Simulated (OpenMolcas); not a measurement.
# Nb²⁺: CASSCF and CASPT2 terms and fine-structure levels

Wanted: the level scheme of Nb²⁺ from active-space wave functions, then second-order correlation under several settings.

Program: OpenMolcas 26.06. Level of theory: state-averaged CASSCF and CASPT2, spin-orbit coupling by RASSI with atomic mean-field integrals. These are calculated values, not measurements, unless marked.

## Step 1: What is computed

| Property | Result |
| --- | --- |
| Species | Nb²⁺ (niobium, Z = 41, 39 electrons) |
| Basis | ANO-R2 [7s5p4d2f1g], 65 functions |
| Scalar Hamiltonian | X2C, finite nucleus |
| Inactive shells | 1s 2s 2p 3s 3p 3d 4s 4p |
| Active space | 3 electrons in 10 orbitals (4d 5d) |
| Some configurations of this space | 4d3 |
| Orbitals | optimised for each spin and parity, averaged over all roots |

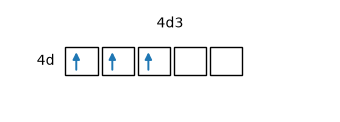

The shells outside the core, filled by Hund's rule for the drawing.

Each step is its own input file, run in one work folder so that later steps find the files of earlier ones. Labels, J, g values, rates, χT and fits are worked out afterwards by a script from the matrices that RASSI stores.

## Step 2: GATEWAY and SEWARD: basis and integrals

Contents of a.inp:

```
&GATEWAY
Coord
1

Nb 0.0 0.0 0.0
Basis=ANO-R2
Group=XYZ
NoMove
AngMom=0.0 0.0 0.0
AMFI
&SEWARD
```

The run is started by

```sh
$ OMP_NUM_THREADS=1 MOLCAS_MEM=2252 MOLCAS_PROJECT=a pymolcas a.inp > a.log
```

Output:

```text
Basis set label: NB.ANO-R...7S5P4D2F1G.

      Electronic valence basis set:
      ------------------
      Associated Effective Charge  41.000000 au
      Associated Actual Charge     41.000000 au
      Nuclear Model: Finite nucleus - Gaussian distribution
        Gaussian exponent, Xi/bohr**(-2):  2.21204E+08

      Shell  nPrim  nBasis  Cartesian Spherical Contaminant
         s      23       7        X
         p      15       5        X
         d      12       4                 X
         f       6       2                 X
         g       5       1                 X
                  Relativistic X2C integrals
                  Atomic mean-field integrals
```

## Step 3: Start orbitals from a smaller active space

Contents of a.inp:

```
&RASSCF
FileOrb=start.orb
Symmetry=1
Spin=4
nActEl=3 0 0
Inactive=9 9
Ras2=5 0
CIRoot=10 10 1
SDav=10
CIMx=300
Iter=120 100
PrWF=0.3
OrbListing=Nothing
MaxOrb=0
Atom
>>> COPY $Project.JobIph JOBPRE
```

The run is started by

```sh
$ OMP_NUM_THREADS=1 MOLCAS_MEM=2252 MOLCAS_PROJECT=a pymolcas a.inp > a.log
```

Its output is not shown; its orbitals start the next step.

## Step 4: Reference wave functions, quartets of even parity, 10 roots

Contents of a.inp:

```
&RASSCF
FileOrb=start.orb
Symmetry=1
Spin=4
nActEl=3 0 0
Inactive=9 9
Ras2=10 0
CIRoot=10 10 1
SDav=120
CIMx=300
Iter=120 100
PrWF=0.3
OrbListing=Nothing
MaxOrb=0
Atom
>>> COPY $Project.JobIph JOB001
```

Output, shortened:

```text
[...]
      Number of active orbitals                 10
[...]
      Spin quantum number                      1.5
[...]
      Active orbitals                           10   0
[...]
      Number of CSFs                           120
      Number of root(s) required                10
[...]
      Convergence after  7 iterations
[...]
      Natural orbitals and occupation numbers for root  1
      sym 1:   0.998652   0.912799   0.912850   0.085902   0.085872   0.001321   0.001206   0.000106   0.001166   0.000126
      Natural orbitals and occupation numbers for root  2
      sym 1:   0.046438   0.952302   0.046417   0.998655   0.952263   0.000063   0.001249   0.001317   0.000074   0.001222
      Natural orbitals and occupation numbers for root  3
      sym 1:   0.998646   0.109891   0.109860   0.888817   0.888863   0.001328   0.000134   0.001134   0.000156   0.001171
::    RASSCF root number  1 Total energy:  -3816.57084939
::    RASSCF root number  2 Total energy:  -3816.57084939
::    RASSCF root number  3 Total energy:  -3816.57084939
[...]
::    RASSCF root number  7 Total energy:  -3816.57084939
::    RASSCF root number  8 Total energy:  -3816.52322851
::    RASSCF root number  9 Total energy:  -3816.52322851
::    RASSCF root number 10 Total energy:  -3816.52322851
```

## Step 5: CASSCF: doublets of even parity, 40 roots

Contents of a.inp:

```
&RASSCF
FileOrb=start.orb
Symmetry=1
Spin=2
nActEl=3 0 0
Inactive=9 9
Ras2=10 0
CIRoot=40 40 1
SDav=330
CIMx=300
Iter=120 100
PrWF=0.3
OrbListing=Nothing
MaxOrb=0
Atom
>>> COPY $Project.JobIph JOB002
```

The run is started by

```sh
$ OMP_NUM_THREADS=1 MOLCAS_MEM=2252 MOLCAS_PROJECT=a pymolcas a.inp > a.log
```

Output, shortened:

```text
[...]
      Number of active orbitals                 10
[...]
      Spin quantum number                      0.5
[...]
      Active orbitals                           10   0
[...]
      Number of CSFs                           330
      Number of root(s) required                40
[...]
      Convergence after  8 iterations
[...]
      Natural orbitals and occupation numbers for root  1
      sym 1:   0.670432   0.482723   0.512326   0.693114   0.635879   0.000743   0.001240   0.001437   0.000791   0.001315
      Natural orbitals and occupation numbers for root  2
      sym 1:   0.707641   0.684684   0.551028   0.458740   0.592373   0.001415   0.001020   0.000692   0.000987   0.001420
      Natural orbitals and occupation numbers for root  3
      sym 1:   0.701468   0.432580   0.693582   0.554491   0.612337   0.001365   0.000642   0.001132   0.000996   0.001407
::    RASSCF root number  1 Total energy:  -3816.52088785
::    RASSCF root number  2 Total energy:  -3816.52088785
::    RASSCF root number  3 Total energy:  -3816.52088785
[...]
::    RASSCF root number 27 Total energy:  -3816.49941468
::    RASSCF root number 28 Total energy:  -3816.49941468
::    RASSCF root number 29 Total energy:  -3816.45823903
::    RASSCF root number 30 Total energy:  -3816.45823903
```

## Step 6: RASSI: spin-orbit coupling between the states

Contents of a.inp:

```
&RASSI
NrOfJobIphs=2 10 40
1 2 3 4 5 6 7 8 9 10
1 2 3 4 5 6 7 8 9 10 11 12 13 14 15 16 17 18 19 20 21 22 23 24 25 26 27
28 29 30 31 32 33 34 35 36 37 38 39 40
IphNames
JOB001
JOB002
EJob
SpinOrbit
DIPRint=1.0
SOCoupling=1000.0
Subsets=2
MEES
Property=10
'ANGMOM' 1 'ANGMOM' 2 'ANGMOM' 3 'MLTPL  1' 1 'MLTPL  1' 2 'MLTPL  1' 3
'AMFI' 1 'AMFI' 2 'AMFI' 3 'MLTPL  2' 6
SOProperty=3
'ANGMOM' 1 'ANGMOM' 2 'ANGMOM' 3
```

Output, shortened:

```text
SPIN-FREE ENERGIES:
  (Shifted by EMIN (a.u.) =      -3816.5708493924)
 SF State       Relative EMIN(au)   Rel lowest level(eV)    D:o, cm**(-1)      L_eff
     1             0.0000000000        0.0000000000              0.0000         3.0
     2             0.0000000000        0.0000000000              0.0000         3.0
     3             0.0000000000        0.0000000000              0.0000         3.0
     4             0.0000000000        0.0000000000              0.0000         3.0
     5             0.0000000000        0.0000000000              0.0000         3.0
     6             0.0000000000        0.0000000000              0.0000         3.0
     7             0.0000000000        0.0000000000              0.0000         3.0
     8             0.0476208840        1.2958302666          10451.5760         1.0
     9             0.0476208840        1.2958302666          10451.5760         1.0
    10             0.0476208840        1.2958302666          10451.5760         1.0
[...]
Eigenvalues of complex Hamiltonian:
   -----------------------------------
  (Shifted by EMIN (a.u.) =      -3816.5708493924)
 SO State       Relative EMIN(au)   Rel lowest level(eV)    D:o, cm**(-1)     J-value
     1            -0.0054146080        0.0000000000              0.0000         1.1
     2            -0.0054146080        0.0000000000              0.0000         1.3
     3            -0.0054146080        0.0000000000              0.0000         1.2
     4            -0.0054146080        0.0000000000              0.0000         1.1
     5            -0.0031164598        0.0625357985            504.3852         1.3
     6            -0.0031164598        0.0625357985            504.3852         1.9
     7            -0.0031164598        0.0625357985            504.3852         1.8
     8            -0.0031164598        0.0625357985            504.3852         2.4
     9            -0.0031164598        0.0625357985            504.3852         1.9
    10            -0.0031164598        0.0625357985            504.3852         2.3
    11            -0.0001035341        0.1445216838           1165.6460         2.9
[...]
```

These steps took 19 s in all on 1 thread of Arm Neoverse V2, shared host.

The roots that group into whole terms:

| configuration | term | E (cm-1) |
| --- | --- | --- |
| 4d3 | 4F | 0.0 |
| 4d3 | 4P | 10452 |
| 4d3 | 2G | 10965 |
| 4d3 | 2H | 14384 |
| 4d3 | 2P | 14438 |
| 4d3 | 2D(1) | 15678 |
| 4d3 | 2F | 24715 |
| 4d3 | 2D(2) | 38592 |

Levels with spin-orbit coupling, from the RASSI matrices grouped by J:

```csv
Configuration,Term,J,E (cm-1),g,Leading %
4d3,4F,3/2,0.0,0.401,100
4d3,4F,5/2,504,1.029,100
4d3,4F,7/2,1166,1.238,100
4d3,4F,9/2,1950,1.333,99
4d3,4P,1/2,11055,2.620,97
4d3,4P,3/2,11165,1.705,93
4d3,2G,7/2,11732,0.890,100
4d3,4P,5/2,11882,1.599,99
4d3,2G,9/2,12291,1.096,91
4d3,2P,3/2,15193,1.141,54
4d3,2P,1/2,15375,0.716,97
4d3,2H,9/2,15498,0.926,92
4d3,2H,11/2,15859,1.091,100
4d3,2D(1),5/2,17246,1.202,99
4d3,2D(1),3/2,17324,1.020,59
4d3,2F,7/2,25793,1.143,100
4d3,2F,5/2,26044,0.858,100
4d3,2D(2),5/2,39733,1.200,100
4d3,2D(2),3/2,39982,0.800,100
```

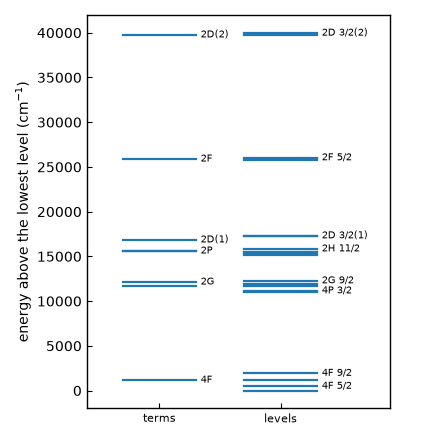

Terms (left) and the levels that spin-orbit coupling splits them into (right).

Transitions at CASSCF energies (vacuum wavelengths; branching counts decays inside the model space alone):

| upper | lower | type | λ (nm) | A (s-1) | branching % |
| --- | --- | --- | --- | --- | --- |
| 4d3 2D 3/2(2) | 4d3 2G 7/2 | E2 | 354 | 1.20e+01 | 68.9 |
| 4d3 2D 5/2(2) | 4d3 2G 7/2 | E2 | 357.1 | 9.51e-01 | 5.9 |
| 4d3 2D 5/2(2) | 4d3 4P 5/2 | M1 | 359.1 | 5.54e-01 | 3.5 |
| 4d3 2D 5/2(2) | 4d3 2G 9/2 | E2 | 364.4 | 9.19e+00 | 57.2 |
| 4d3 2D 3/2(2) | 4d3 2P 3/2 | E2 | 403.4 | 1.96e+00 | 11.2 |
| 4d3 2D 3/2(2) | 4d3 2P 1/2 | E2 | 406.4 | 1.32e+00 | 7.6 |
| 4d3 2D 5/2(2) | 4d3 2P 3/2 | E2 | 407.5 | 6.21e-01 | 3.9 |
| 4d3 2D 5/2(2) | 4d3 2P 1/2 | E2 | 410.6 | 5.31e-01 | 3.3 |
| 4d3 2D 5/2(2) | 4d3 2H 9/2 | E2 | 412.6 | 6.82e-01 | 4.2 |
| 4d3 2D 5/2(2) | 4d3 2D 5/2(1) | E2 | 444.7 | 5.33e-01 | 3.3 |
| 4d3 2D 5/2(2) | 4d3 2D 3/2(1) | E2 | 446.3 | 1.20e+00 | 7.5 |
| 4d3 2D 3/2(1) | 4d3 4F 5/2 | M1 | 594.5 | 3.36e-01 | 47.8 |
| 4d3 2D 5/2(1) | 4d3 4F 7/2 | M1 | 621.9 | 4.69e-01 | 75.3 |
| 4d3 2P 3/2 | 4d3 4F 5/2 | M1 | 680.8 | 2.27e-01 | 39.9 |
| 4d3 2F 5/2 | 4d3 2G 7/2 | E2 | 698.7 | 1.58e-01 | 30.2 |
| 4d3 2F 7/2 | 4d3 2G 7/2 | M1 | 711.2 | 1.07e-01 | 18.6 |
| 4d3 2D 5/2(2) | 4d3 2F 7/2 | E2 | 717.4 | 4.79e-01 | 3.0 |
| 4d3 2D 3/2(2) | 4d3 2F 5/2 | E2 | 717.4 | 4.75e-01 | 2.7 |
| 4d3 2F 7/2 | 4d3 2G 9/2 | E2 | 740.6 | 1.26e-01 | 22.0 |
| 4d3 2G 7/2 | 4d3 4F 5/2 | M1 | 890.7 | 1.06e-01 | 49.1 |
| 4d3 2G 9/2 | 4d3 4F 7/2 | M1 | 898.9 | 1.06e-01 | 30.5 |
| 4d3 2G 9/2 | 4d3 4F 9/2 | M1 | 967 | 2.39e-01 | 68.9 |

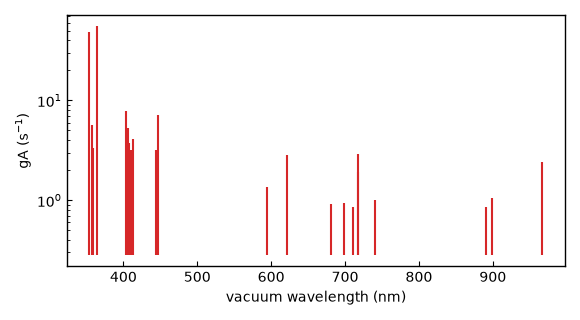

The lines as sticks of height gA, A times the degeneracy of the upper level: electric dipole blue, forbidden lines red.

## Step 7: CASPT2: IPEA 0.75, imaginary shift 0.5 (closed shells correlated: 4s 4p)

Contents of a.inp:

```
>>> COPY JOB001 $Project.JobIph
&CASPT2
Multistate=10 1 2 3 4 5 6 7 8 9 10
NoMult
Frozen=8 6
IPEA=0.75
Imaginary=0.5
MaxIter=60
WThr=0.0 0.3 0.05
PrWF=0.5
NoMix
>>> COPY JOB002 $Project.JobIph
&CASPT2
Multistate=40 1 2 3 4 5 6 7 8 9 10 11 12 13 14 15 16 17 18 19 20 21 22
23 24 25 26 27 28 29 30 31 32 33 34 35 36 37 38 39 40
NoMult
Frozen=8 6
IPEA=0.75
Imaginary=0.5
MaxIter=60
WThr=0.0 0.3 0.05
PrWF=0.5
NoMix
```

The run is started by

```sh
$ OMP_NUM_THREADS=1 MOLCAS_MEM=2252 MOLCAS_PROJECT=a pymolcas a.inp > a.log
```

Output:

```text
Orbital specifications:
      -----------------------

      Symmetry species                           1   2
                                                ag  au
      Frozen orbitals                            8   6
      Inactive orbitals                          1   3
      Active orbitals                           10   0
      Secondary orbitals                        17  20
      Deleted orbitals                           0   0
      Number of basis functions                 36  29
Type of calculation                        SS-CASPT2
      Fock operator                              state-specific
      IPEA shift                                 0.75
      Real shift                                 0.00
      Imaginary shift                            0.50
      The input orbitals will be transformed to quasi-canonical
Reference energy:       -3816.5708493924
      E2 (Non-variational):      -0.2629673418
      Shift correction:          -0.0031025960
      E2 (Variational):          -0.2660699378
      Total energy:           -3816.8369193301
      Residual norm:              0.0000002372
      Reference weight:           0.94987
      Contributions to the CASPT2 correlation energy
      Active & Virtual Only:         -0.0128811642
      One Inactive Excited:          -0.1108397644
      Two Inactive Excited:          -0.1392464131
Reference energy:       -3816.5708493924
      E2 (Non-variational):      -0.2628272142
      Shift correction:          -0.0030893605
      E2 (Variational):          -0.2659165747
      Total energy:           -3816.8367659671
      Residual norm:              0.0000002331
      Reference weight:           0.94996
      Contributions to the CASPT2 correlation energy
      Active & Virtual Only:         -0.0128681220
      One Inactive Excited:          -0.1106828644
      Two Inactive Excited:          -0.1392762278
::    CASPT2 Root  1     Total energy:  -3816.83691933
::    CASPT2 Root  2     Total energy:  -3816.83676597
::    CASPT2 Root  3     Total energy:  -3816.83703187
::    CASPT2 Root  4     Total energy:  -3816.83757401
::    CASPT2 Root  5     Total energy:  -3816.83720842
::    CASPT2 Root  6     Total energy:  -3816.83751084
::    CASPT2 Root  7     Total energy:  -3816.83704181
::    CASPT2 Root  8     Total energy:  -3816.79786451
::    CASPT2 Root  9     Total energy:  -3816.79779695
::    CASPT2 Root 10     Total energy:  -3816.79776269
Orbital specifications:
      -----------------------

      Symmetry species                           1   2
                                                ag  au
      Frozen orbitals                            8   6
      Inactive orbitals                          1   3
      Active orbitals                           10   0
      Secondary orbitals                        17  20
      Deleted orbitals                           0   0
      Number of basis functions                 36  29
Type of calculation                        SS-CASPT2
      Fock operator                              state-specific
      IPEA shift                                 0.75
      Real shift                                 0.00
      Imaginary shift                            0.50
      The input orbitals will be transformed to quasi-canonical
Reference energy:       -3816.5208878489
      E2 (Non-variational):      -0.2699250260
      Shift correction:          -0.0037823461
      E2 (Variational):          -0.2737073721
      Total energy:           -3816.7945952210
      Residual norm:              0.0000008833
      Reference weight:           0.94680
      Contributions to the CASPT2 correlation energy
      Active & Virtual Only:         -0.0186402733
      One Inactive Excited:          -0.1114067213
      Two Inactive Excited:          -0.1398780314
Reference energy:       -3816.5208878489
      E2 (Non-variational):      -0.2695287748
      Shift correction:          -0.0037647174
      E2 (Variational):          -0.2732934922
      Total energy:           -3816.7941813411
      Residual norm:              0.0000008512
      Reference weight:           0.94695
      Contributions to the CASPT2 correlation energy
      Active & Virtual Only:         -0.0186461958
      One Inactive Excited:          -0.1110400217
      Two Inactive Excited:          -0.1398425573
::    CASPT2 Root  1     Total energy:  -3816.79459522
::    CASPT2 Root  2     Total energy:  -3816.79418134
::    CASPT2 Root  3     Total energy:  -3816.79422345
::    CASPT2 Root  4     Total energy:  -3816.79449033
::    CASPT2 Root  5     Total energy:  -3816.79427729
::    CASPT2 Root  6     Total energy:  -3816.79419925
::    CASPT2 Root  7     Total energy:  -3816.79440718
::    CASPT2 Root  8     Total energy:  -3816.79418564
::    CASPT2 Root  9     Total energy:  -3816.79448536
::    CASPT2 Root 10     Total energy:  -3816.77928471
::    CASPT2 Root 11     Total energy:  -3816.77923675
::    CASPT2 Root 12     Total energy:  -3816.77925722
::    CASPT2 Root 13     Total energy:  -3816.77921298
::    CASPT2 Root 14     Total energy:  -3816.77925611
::    CASPT2 Root 15     Total energy:  -3816.77934553
::    CASPT2 Root 16     Total energy:  -3816.77926274
::    CASPT2 Root 17     Total energy:  -3816.77919952
::    CASPT2 Root 18     Total energy:  -3816.77915906
::    CASPT2 Root 19     Total energy:  -3816.77919131
::    CASPT2 Root 20     Total energy:  -3816.77931056
::    CASPT2 Root 21     Total energy:  -3816.78475813
::    CASPT2 Root 22     Total energy:  -3816.78475412
::    CASPT2 Root 23     Total energy:  -3816.78474264
::    CASPT2 Root 24     Total energy:  -3816.77762407
::    CASPT2 Root 25     Total energy:  -3816.77734379
::    CASPT2 Root 26     Total energy:  -3816.77743266
::    CASPT2 Root 27     Total energy:  -3816.77745047
::    CASPT2 Root 28     Total energy:  -3816.77762600
::    CASPT2 Root 29     Total energy:  -3816.74224982
::    CASPT2 Root 30     Total energy:  -3816.74200990
```

This run took 3.5 min in all on 1 thread of Arm Neoverse V2, shared host.

SS-CASPT2: lowest energy less the reference's lowest, -0.2663 hartree; reference weights 0.941 to 0.950.

The roots that group into whole terms:

| configuration | term | E (cm-1) | spread (cm-1) |
| --- | --- | --- | --- |
| 4d3 | 4F | 0.0 | 177 |
| 4d3 | 4P | 8630 | 22 |
| 4d3 | 2G | 9400 | 91 |
| 4d3 | 2P | 11500 | 3 |
| 4d3 | 2H | 12710 | 41 |
| 4d3 | 2D(1) | 13090 | 62 |
| 4d3 | 2F | 20860 | 151 |
| 4d3 | 2D(2) | 32730 | 4 |

Levels with spin-orbit coupling, from the RASSI matrix with the averaged CASPT2 term energies on its diagonal:

```json
{"Configuration": "4d3", "Term": "4F", "J": "3/2", "E (cm-1)": "0.0", "g": "0.401", "Leading %": "99"}
{"Configuration": "4d3", "Term": "4F", "J": "5/2", "E (cm-1)": "513", "g": "1.029", "Leading %": "100"}
{"Configuration": "4d3", "Term": "4F", "J": "7/2", "E (cm-1)": "1177", "g": "1.238", "Leading %": "100"}
{"Configuration": "4d3", "Term": "4F", "J": "9/2", "E (cm-1)": "1953", "g": "1.332", "Leading %": "99"}
{"Configuration": "4d3", "Term": "4P", "J": "1/2", "E (cm-1)": "9220", "g": "2.581", "Leading %": "96"}
{"Configuration": "4d3", "Term": "4P", "J": "3/2", "E (cm-1)": "9270", "g": "1.684", "Leading %": "89"}
{"Configuration": "4d3", "Term": "4P", "J": "5/2", "E (cm-1)": "10070", "g": "1.599", "Leading %": "99"}
{"Configuration": "4d3", "Term": "2G", "J": "7/2", "E (cm-1)": "10180", "g": "0.890", "Leading %": "100"}
{"Configuration": "4d3", "Term": "2G", "J": "9/2", "E (cm-1)": "10740", "g": "1.095", "Leading %": "90"}
{"Configuration": "4d3", "Term": "2P", "J": "3/2", "E (cm-1)": "12490", "g": "1.198", "Leading %": "57"}
{"Configuration": "4d3", "Term": "2P", "J": "1/2", "E (cm-1)": "12490", "g": "0.756", "Leading %": "96"}
{"Configuration": "4d3", "Term": "2H", "J": "9/2", "E (cm-1)": "13850", "g": "0.927", "Leading %": "91"}
{"Configuration": "4d3", "Term": "2H", "J": "11/2", "E (cm-1)": "14200", "g": "1.091", "Leading %": "100"}
{"Configuration": "4d3", "Term": "2D(1)", "J": "3/2", "E (cm-1)": "14640", "g": "0.983", "Leading %": "66"}
{"Configuration": "4d3", "Term": "2D(1)", "J": "5/2", "E (cm-1)": "14680", "g": "1.202", "Leading %": "99"}
{"Configuration": "4d3", "Term": "2F", "J": "7/2", "E (cm-1)": "21960", "g": "1.143", "Leading %": "100"}
{"Configuration": "4d3", "Term": "2F", "J": "5/2", "E (cm-1)": "22200", "g": "0.859", "Leading %": "99"}
{"Configuration": "4d3", "Term": "2D(2)", "J": "5/2", "E (cm-1)": "33900", "g": "1.199", "Leading %": "99"}
{"Configuration": "4d3", "Term": "2D(2)", "J": "3/2", "E (cm-1)": "34140", "g": "0.800", "Leading %": "100"}
```

[end of part 1 of 2]
